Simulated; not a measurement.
# AlGaAs2 (001): surface energy and levels, part 2 of 2

This session takes AlGaAs2 and sets out to compute energy, relaxation and work function or band edges of the (001) face.

DFT PBE, scalar-relativistic, plane waves, PAW. Earlier steps stand in the parts before.

## Step 4: All atoms of the slab relaxed

The input, input.yaml:

```yaml
crystal:
  lattice:
    - [4.0571817204, 0.0, 0.0]
    - [-2.0285908602, 3.5136224376, 0.0]
    - [0.0, 0.0, 25.757979578]
  atoms:
    - { symbol: Ga, position: [0.3333333333, 0.6666666667, 0.2911719057] }
    - { symbol: As, position: [0.6666666667, 0.3333333333, 0.3237238214] }
    - { symbol: Al, position: [0.6666666667, 0.3333333333, 0.4200845895] }
    - { symbol: As, position: [0.0, 0.0, 0.4516686335] }
    - { symbol: Ga, position: [0.0, 0.0, 0.5483313665] }
    - { symbol: As, position: [0.3333333333, 0.6666666667, 0.5808832822] }
    - { symbol: Al, position: [0.3333333333, 0.6666666667, 0.6772440503] }
    - { symbol: As, position: [0.6666666667, 0.3333333333, 0.7088280943] }
basis:
  ecutwfc: 420
kpoints:
  mp_grid: { grid: [9, 9, 1] }
hamiltonian:
  xc: pbe
scf:
  occupations: { method: gaussian, width: 0.05 }
output:
  forces: true
  eigenvalues: true
  write_density: true
  write_potential: true
  elf: true
  volumetric_format: npy
relax:
  adjacent_minimum: "off"
  f_tol: 0.02
  max_steps: 60
efield:
  axis: 3
  dipole_correction: true
  ramp_width: 0.04
```

Started as:

```sh
dft run input.yaml --threads 1 --pin off --max-ram 2560MiB --backend cpu --events-out ev --progress --plain --runs-dir out
```

Log:

```text
Warning: RAYON_NUM_THREADS=1 ignored (pool sized by the plan → 1); use --threads N
Engine: dft, x86_64-unknown-linux-gnu
Pseudopotentials: kind: paw
Pseudopotential: Ga, paw, valence charge 13, recommended cutoff 420 eV (normal), Ga.paw
Pseudopotential: As, paw, valence charge 15, recommended cutoff 420 eV (normal), As.paw
Pseudopotential: Al, paw, valence charge 3, recommended cutoff 420 eV (normal), Al.paw
Functional definition: PBE
  parameter kappa = 0.804
  parameter beta = 0.06672455060314922
  exchange = pbe_x(kappa = kappa, mu = beta*pi^2/3)
  correlation = pbe_c(beta = beta)
Crystal: 8 atoms, lattice volume = 367.190 Å³
Basis set: ecut = 420 eV, 7143 PW (Γ), exchange–correlation on 60×60×360 points (8 copies of the dense FFT grid, shifted against one another)
Bands: 56, of which v1, the nominal top of the filled ones, is band 46 counted from 1 (45 counted from 0)
Symmetry: 6 space group operations
Space group: P3m1 (ITA 156), of the structure as read, at distance tolerance 7.2e-5 Å
k-points: 12 of 81 (time reversal used)
Non-local potential: Ga, projectors of the file, l = 0: 2, l = 1: 2, l = 2: 3, l = 3: 1
Non-local potential: As, projectors of the file, l = 0: 2, l = 1: 2, l = 2: 3, l = 3: 1
Non-local potential: Al, projectors of the file, l = 0: 2, l = 1: 2, l = 2: 1
PAW form: soft (Blöchl's): semilocal exchange-correlation on the pseudo side does not see the compensation charge
PAW one-centre angular grid: Ga, 590 points (default); XC on 64 Gauss nodes
PAW one-centre angular grid: As, 590 points (default); XC on 64 Gauss nodes
PAW one-centre angular grid: Al, 110 points (default); XC on 64 Gauss nodes
Initial density: superposition of atomic densities (neutral atoms: chi_scale 0, normalization atom), corrected by the library's trained network
Initial wavefunctions: pseudopotential atomic-orbital guess
Functional: x = pbe(κ = 0.804, μ = 0.2195149727645171), c = pbe(β = 0.06672455060314922)
SCF iter   1: F=—  HF=-28066.876680 eV  |F-HF|=—  |Δ(HF+E_count)|=         —  Δρ=5.64e-3  dr2=4.70e0  ethr=1.77e-3  p=-0.162 e·Å  D=-8.00e-2 V/Å  ΔV_dip=2.06 eV  dr2_dipole=3.60e0  V_vac-E_F(+/−)=5.64/3.58 eV  ⟨swp⟩=6.9  Hψ=2655  notcnv=0  defer=7
efield: sawtooth ramp at fractional position 0.9800 (placed from the atoms, in the widest stretch of the axis that holds none; the zero of the levels goes with the place), width 0.0400; the density the first Hamiltonian is built on has a dipole p = -0.162 e·Å; the dipole correction subtracts the counter field D = -8.00e-2 V/Å, which shifts the + side's vacuum level by +2.06 eV against the − side's; the planar-averaged density in the ramp window peaks in size at 5.2e-5 e/Å³
preconditioner: auto → LDOS  [insulator: Δε(μ)=0.142 eV  Ē_g=12.061 eV  σ=0.050 eV  W_gap=0.72  n_scr=82 (ndim 8)  ℏωp=14.0 eV  f_vac=0.461  D(μ)=2.18/eV (n_scr^D=8)  ε∞_Penn≈2.3  β→1.0]
SCF iter   2: F=—  HF=-28067.215543 eV  |F-HF|=—  |Δ(HF+E_count)|=   3.39e-1  Δρ=1.66e-2  dr2=3.47e1  ethr=1.77e-3  p=-0.235 e·Å  D=-1.16e-1 V/Å  ΔV_dip=2.99 eV  dr2_dipole=3.00e1  V_vac-E_F(+/−)=6.11/3.13 eV  ⟨swp⟩=2.6  Hψ=850  notcnv=0  defer=59  recentre
SCF iter   3: F=—  HF=-28066.819711 eV  |F-HF|=—  |Δ(HF+E_count)|=   3.96e-1  Δρ=4.09e-3  dr2=2.56e0  ethr=1.77e-3  p=-0.165 e·Å  D=-8.11e-2 V/Å  ΔV_dip=2.09 eV  dr2_dipole=2.06e0  V_vac-E_F(+/−)=5.73/3.64 eV  ⟨swp⟩=2.1  Hψ=770  notcnv=0  defer=55
SCF iter   4: F=—  HF=-28066.798424 eV  |F-HF|=—  |Δ(HF+E_count)|=   2.13e-2  Δρ=2.81e-3  dr2=1.05e0  ethr=1.77e-3  p=-0.176 e·Å  D=-8.67e-2 V/Å  ΔV_dip=2.23 eV  dr2_dipole=8.96e-1  V_vac-E_F(+/−)=5.87/3.64 eV  ⟨swp⟩=1.0  Hψ=768  notcnv=0  defer=49
SCF iter   5: F=—  HF=-28066.792433 eV  |F-HF|=—  |Δ(HF+E_count)|=   5.99e-3  Δρ=1.00e-3  dr2=1.15e-1  ethr=1.14e-3  p=-0.174 e·Å  D=-8.56e-2 V/Å  ΔV_dip=2.20 eV  dr2_dipole=9.77e-2  V_vac-E_F(+/−)=5.86/3.65 eV  ⟨swp⟩=1.0  Hψ=616  notcnv=0  defer=54
SCF iter   6: F=—  HF=-28066.792126 eV  |F-HF|=—  |Δ(HF+E_count)|=   3.07e-4  Δρ=7.62e-4  dr2=6.40e-2  ethr=1.25e-4  p=-0.174 e·Å  D=-8.57e-2 V/Å  ΔV_dip=2.21 eV  dr2_dipole=5.41e-2  V_vac-E_F(+/−)=5.87/3.66 eV  ⟨swp⟩=1.0  Hψ=616  notcnv=0  defer=56
SCF iter   7: F=—  HF=-28066.791687 eV  |F-HF|=—  |Δ(HF+E_count)|=   4.39e-4  Δρ=3.32e-4  dr2=1.02e-2  ethr=6.96e-5  p=-0.173 e·Å  D=-8.53e-2 V/Å  ΔV_dip=2.20 eV  dr2_dipole=8.23e-3  V_vac-E_F(+/−)=5.87/3.67 eV  ⟨swp⟩=1.0  Hψ=616  notcnv=0  defer=56
SCF iter   8: F=—  HF=-28066.791654 eV  |F-HF|=—  |Δ(HF+E_count)|=   3.30e-5  Δρ=2.23e-4  dr2=3.70e-3  ethr=1.11e-5  p=-0.172 e·Å  D=-8.48e-2 V/Å  ΔV_dip=2.18 eV  dr2_dipole=3.30e-3  V_vac-E_F(+/−)=5.86/3.67 eV  ⟨swp⟩=1.0  Hψ=628  notcnv=0  defer=56
SCF iter   9: F=—  HF=-28066.791721 eV  |F-HF|=—  |Δ(HF+E_count)|=   6.74e-5  Δρ=1.30e-4  dr2=1.18e-3  ethr=4.03e-6  p=-0.172 e·Å  D=-8.50e-2 V/Å  ΔV_dip=2.19 eV  dr2_dipole=1.06e-3  V_vac-E_F(+/−)=5.86/3.67 eV  ⟨swp⟩=1.0  Hψ=621  notcnv=0  defer=56
SCF iter  10: F=—  HF=-28066.791712 eV  |F-HF|=—  |Δ(HF+E_count)|=   9.82e-6  Δρ=8.29e-5  dr2=7.07e-4  ethr=1.29e-6  p=-0.173 e·Å  D=-8.52e-2 V/Å  ΔV_dip=2.19 eV  dr2_dipole=6.24e-4  V_vac-E_F(+/−)=5.86/3.67 eV  ⟨swp⟩=1.2  Hψ=619  notcnv=0  defer=56
SCF iter  11: F=-28066.791694 eV  HF=-28066.791703 eV  |F-HF|=9.12e-6  |Δ(HF+E_count)|=   8.85e-6  Δρ=1.56e-5  dr2=9.71e-6  ethr=1.09e-8  p=-0.173 e·Å  D=-8.54e-2 V/Å  ΔV_dip=2.20 eV  dr2_dipole=1.01e-7  V_vac-E_F(+/−)=5.87/3.67 eV  ⟨swp⟩=20.1  Hψ=6023  notcnv=0
SCF 1 converged in 11 iterations: F = -28066.791694 eV  dr2 = 9.71e-6
relax step   1: F+E_penalty+E_count = -28066.79169364 eV  Δ(F+E_penalty+E_count) = +0.000e0 eV  max|allowed force component| = 5.909e-1 eV/Å  Δτ_max = 0.0000 Å  (11 SCF iters, dr2 threshold 1.00e-5 eV, accepted)
[... 16 lines left out ...]
relax step   2: F+E_penalty+E_count = -28066.83912514 eV  Δ(F+E_penalty+E_count) = -4.743e-2 eV  max|allowed force component| = 2.095e-1 eV/Å  Δτ_max = 0.0483 Å  (10 SCF iters, dr2 threshold 2.18e-5 eV, accepted)
[... 13 lines left out ...]
relax step   3: F+E_penalty+E_count = -28066.85205915 eV  Δ(F+E_penalty+E_count) = -1.293e-2 eV  max|allowed force component| = 8.263e-2 eV/Å  Δτ_max = 0.0400 Å  (9 SCF iters, dr2 threshold 2.74e-6 eV, accepted)
[... 12 lines left out ...]
relax step   4: F+E_penalty+E_count = -28066.85300808 eV  Δ(F+E_penalty+E_count) = -9.489e-4 eV  max|allowed force component| = 3.274e-2 eV/Å  Δτ_max = 0.0354 Å  (9 SCF iters, dr2 threshold 8.58e-7 eV, accepted)
[... 11 lines left out ...]
relax step   5: F+E_penalty+E_count = -28066.85324574 eV  Δ(F+E_penalty+E_count) = -2.377e-4 eV  max|allowed force component| = 9.816e-3 eV/Å  Δτ_max = 0.0067 Å  (8 SCF iters, accepted)
WARN: The input density's exchange-correlation potential varies sharply where the density is thin. Do not read a vacuum level from v_tot or v_xc, or from such a field of the output density. On a cell that repeats whose density bears no net charge and no dipole along the vacuum's axis use v_es (v_loc + v_h of the components); under efield.dipole_correction with no amplitude use v_es + v_field, which holds any external_charges[].barrier, or the levels of the report's work_function block, which leave it out; under a non-zero efield.amplitude the vacuum is tilted and has no level; on a cell that repeats and bears such a dipole with no correction it is tilted too, and efield.dipole_correction with no amplitude gives each side of its ramp a level where efield: is served; in a cell that repeats whose density bears a net charge (total_charge, or a fill off its count) it is curved and has none; of a slab under crystal.periodic whose density bears no net charge use v_es, which has a level on each side, short of where the two are joined; of another it falls or rises all the way out and has none; of a slab beside external_charges read slab_vacuum_level instead, which it has where they leave it neutral. The grid or the basis barely resolves most such structure, and the values can differ between equally converged runs; as a rule a tighter scf.convergence.dr2_threshold does not remove it. Where the density itself ripples (under the LDA too) a higher basis.ecutwfc lessens it. The files hold the spikes' plane waves up to the density's cutoff. Files: v_tot and the like, and their columns of v_z.tsv (output.write_potential); v_xc and the like, and their columns of v_comp_z.tsv (output.write_potential_components); where files of the output density stand in their place, no point of their own thin density is over the threshold below, and this is of outcome.potential() and, of a run that writes arrays (npy), the arrays of these names. Measured: with its Gaussian average of σ = 0.25 Å subtracted twice, the exchange-correlation potential is over 0.1 eV at 13 of the grid points where the equally averaged density (valence and model cores) is under 1e-3 e/Å³, and 0.291 eV at the most among them, at an averaged density of 2.7e-7 e/Å³. See output.write_potential in the manual, Limitations
SCF converged after 8 iterations
Free energy (F): -28066.853246 eV
Harris-Foulkes:  -28066.853246 eV  (|F-HF|=6.20e-8)
Internal energy: -28066.840829 eV  (E = F + TS)
E sigma→0 (E₀):  -28066.847037 eV
Entropy (-TS):   -0.012417 eV (-1.552 meV/atom)
Fermi energy:    1.394251 eV
Dipole field:    D = -0.085234 V/Å  (p = -0.172958 e·Å, saw-weighted, corrected)
Work function:   Φ+ = 5.7384 eV   Φ− = 3.5429 eV
Levels:          The Fermi level and band energies are counted from a zero that moves with the ramp; work functions are not
--- Per-component energies (eV) ---
  E_band       = -1737.680303
  E_kinetic    = 685.545279
  E_local      = -68402.840766  (includes V_loc(G=0)·N_el)
  E_nonlocal   = -1813.688701
  E_hartree    = 34090.382701
  E_xc         = -531.655671
  E_vxc        = -486.805067  (∫ρ·V_xc dr)
  E_paw        = -12251.463829  (= ΣΔE_a)
  E_vpaw       = 101.171791  (= ΣTr[D̂ρ^β])
  E_aug_tail   = -0.000206  (compensation charges beyond the density's cutoff)
  E_efield     = 0.007371  (sawtooth field / dipole correction)
  E_vefield    = -1.884667  (∫n·V_field dr)
  E_ewald      = 20156.872993
  E_smearing   = -0.012417  (= −TS)
  E_closure    = -0.000000  (closes the sum)
  Σ components = -28066.853246   (vs F -28066.853246, Δ=0.00e0)
--- Forces (eV/Å), atoms counted from 1 ---
  atom   1  Ga     0.00000000    -0.00000000    -0.00372655
  atom   2  As     0.00000000     0.00000000     0.00919147
  atom   3  Al     0.00000000    -0.00000000     0.00567113
  atom   4  As    -0.00000000     0.00000000    -0.00981909
  atom   5  Ga     0.00000000    -0.00000000    -0.00328002
  atom   6  As     0.00000000     0.00000000     0.00551574
  atom   7  Al     0.00000000    -0.00000000    -0.00688963
  atom   8  As     0.00000000     0.00000000     0.00331590
  max |Σ_I F_I| component: 2.10e-5 eV/Å
--- Band table (eV; the first three rows and the last of 12) ---
  k-point 0: bands = ["-34.5767", "-34.5693", "-34.5693", "-34.5622", "-34.5622", "-33.9115", "-33.9015", "-33.9015", "-33.8869", "-33.8869", "-33.5850", "-33.5850", "-33.5695", "-33.5668", "-33.5668", "-32.7241", "-32.7121", "-32.7121", "-32.6840", "-32.6840", "-14.1345", "-14.0767", "-14.0767", "-14.0220", "-14.0220", "-13.3370", "-13.2689", "-13.2689", "-13.2194", "-13.2194", "-11.2914", "-10.6591", "-9.9786", "-9.0292", "-4.4291", "-3.2072", "-1.2575", "-0.2284", "-0.2284", "0.1463", "0.1463", "0.4997", "0.8653", "0.8653", "1.3952", "1.3952", "1.6091", "2.2233", "2.5275", "3.2398", "3.9236", "4.8660", "4.8660", "4.9506", "5.2600", "5.2600"]
[... 3 lines left out ...]
--- Relaxed structure (5 steps of the walk, 5 accepted, 0 SCFs on fresh bases) ---
  F+E_penalty+E_count = -28066.85324574 eV   max|allowed force component| = 9.816e-3 eV/Å
  atoms:
    - { symbol: Ga, position: [0.33333333333333337, 0.6666666666666667, 0.2917468234522638] }
    - { symbol: As, position: [0.6666666666666667, 0.33333333333333337, 0.3206465227557259] }
    - { symbol: Al, position: [0.6666666666666667, 0.33333333333333337, 0.420333957962099] }
    - { symbol: As, position: [-1.0100605470031975e-18, 3.925426620111763e-35, 0.45023562144568496] }
    - { symbol: Ga, position: [1.242883655885646e-18, 1.1804828417572464e-34, 0.5500946937245708] }
    - { symbol: As, position: [0.33333333333333337, 0.6666666666666667, 0.5806230184252914] }
    - { symbol: Al, position: [0.33333333333333337, 0.6666666666666667, 0.680541909662209] }
    - { symbol: As, position: [0.6666666666666667, 0.33333333333333337, 0.7077131959721558] }
```

It took 4.5 min on 1 thread of Intel Xeon at 2.50GHz (Skylake/Cascade Lake), shared host; peak memory 0.66 GiB.

Relaxation path:

| step | energy from step 1 (eV/cell) | largest force component (eV/Å) |
| --- | --- | --- |
| 1 | 0.0000 | 0.5909 |
| 2 | -0.0474 | 0.2095 |
| 3 | -0.0604 | 0.0826 |
| 4 | -0.0613 | 0.0327 |
| 5 | -0.0616 | 0.0098 |

Step 1 is the start.

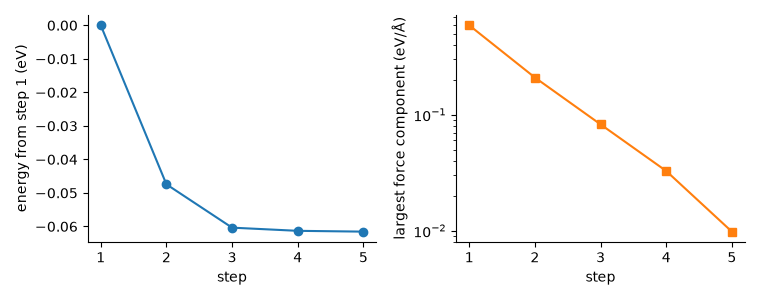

Energy and largest force along the relaxation.

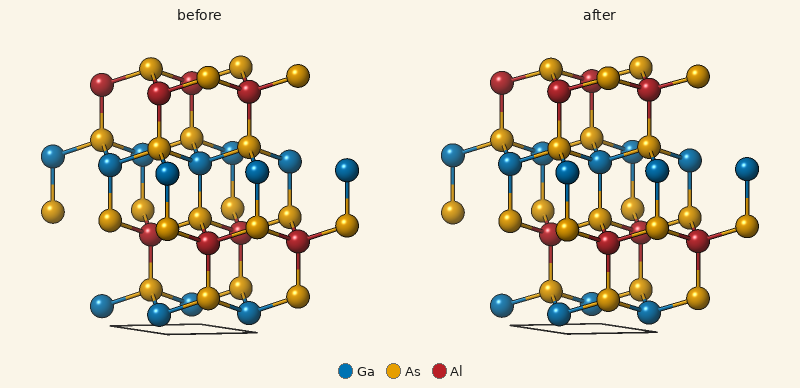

The structure before (left) and after (right) the relaxation, drawn at the same scale.

This gives work function 5.74 eV (top face), 3.54 eV (bottom face); dipole along +c -0.173 e·Å per cell.

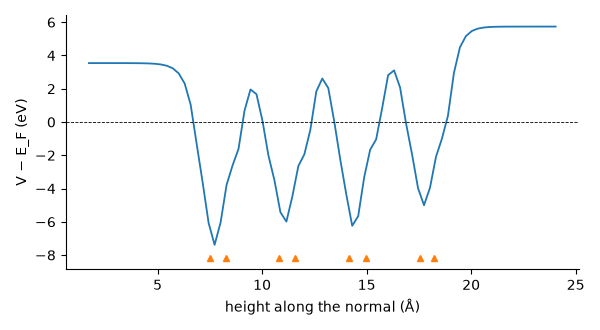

Plane-averaged electrostatic potential energy of an electron across the slab, counted from the Fermi level; triangles mark the atomic planes. The flat parts are the vacuum levels.

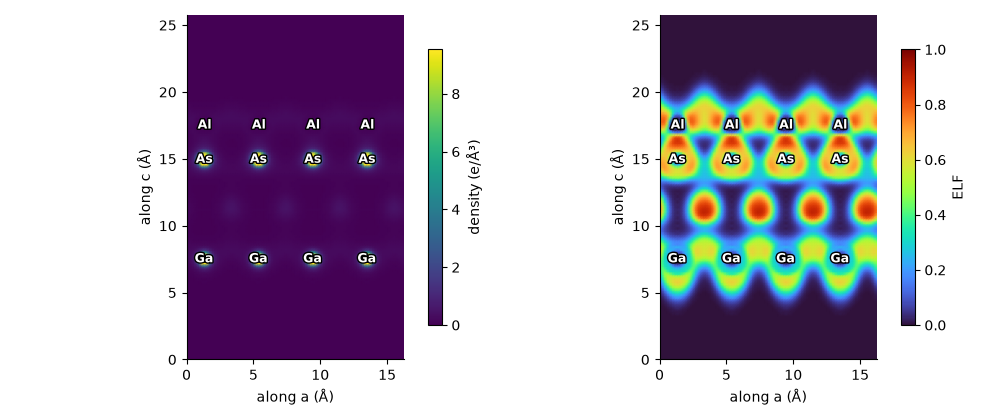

Density (left) and ELF (right) in a lattice plane of the grid's cell (edges 4.06 and 25.76 Å, at 0.667 of the third edge), which holds Ga and As and Al. Only atoms in the plane are labelled; the density scale stops at 9.53 e/Å³. Both are smooth fields of the valence electrons: close to the nuclei they are not physical.

Outside the cores ELF peaks at 0.92 on the Al–As line, 1.1 Å from Al; 0.81 beside As, off the lines to its neighbours, 1.3 Å from As; 0.77 on the As–Ga line, 1.1 Å from As.

## Step 5: What the (001) slab gives

γ = (E_slab − N E_bulk) / (2A); here N = 8 and A = 14.26 Å².

|  | as cut | relaxed |
| --- | --- | --- |
| surface energy, mean of both faces | 1.21 J/m² | 1.17 J/m² |
| gap of the slab on the mesh | none (metal or semimetal) | none (metal or semimetal) |
| work function | 5.87 eV (top face), 3.67 eV (bottom face) | 5.74 eV (top face), 3.54 eV (bottom face) |
| dipole along +c (e·Å/cell) | -0.173 | -0.173 |

How the layers moved (bottom to top):

```tsv
plane	atoms	spacing to the next, as cut (Å)	relaxed (Å)	change (%)	rumpling (Å)
1	Ga	0.838	0.744	-11.2	0.000
2	As	2.482	2.568	+3.5	0.000
3	Al	0.814	0.770	-5.3	0.000
4	As	2.490	2.572	+3.3	0.000
5	Ga	0.838	0.786	-6.2	0.000
6	As	2.482	2.574	+3.7	0.000
7	Al	0.814	0.700	-14.0	0.000
8	As				0.000
```

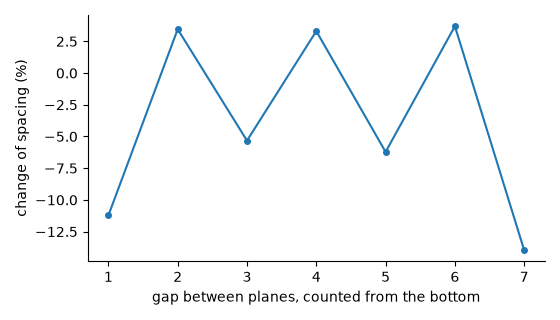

Change of each interlayer spacing on relaxation.

## Step 6: What came out

This closing draws on all 2 parts.

| quantity | value |
| --- | --- |
| surface energy, (001), cut with As on top | 1.17 J/m² |
| work function, (001), cut with As on top | 5.74 eV (top face), 3.54 eV (bottom face) |

What this shows: The outermost spacing of (001) contracts by 14.0 %, and relaxation gains 0.035 J/m² a face. Though the bulk is gapped (0.68 eV), this slab has states at the Fermi level, from a polar cut or dangling bonds.
